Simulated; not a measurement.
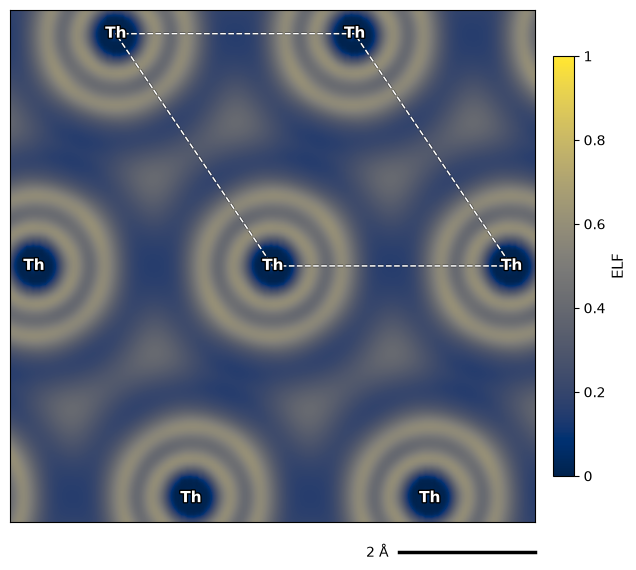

Th. Electron localisation function on the (011̄) plane of the conventional cell.

Space group P-1; changed on purpose from its base cell (cell strained at random at fixed volume); computed pressure about −2 GPa in this cell.

These are results of Kohn-Sham DFT of a periodic cell, RPBE, PseudoDojo standard, not measurements.

In a pseudopotential calculation such maps are meaningful between the atoms, not at the nuclei.

### Read the bonding off the picture.

Atoms in the plane: Th. Th–Th (3.51 Å): the ELF is about 0.15 at the midpoint; no localised pair shows between them. Th–Th (3.62 Å): the ELF is about 0.15 at the midpoint: no localised pair shows between them. The features right at Th lie inside the core regions, where the map follows smoothed inner orbitals and isn't to be read closely.

### Metal or insulator at this level of theory?

It is gapless in this calculation (a metal or semimetal).

Timing: the run behind this took 21 s of wall time on 2 threads of Arm Neoverse V2, with a peak memory of 0.63 GiB. The host was shared, so the time is rough. The program was a development build.
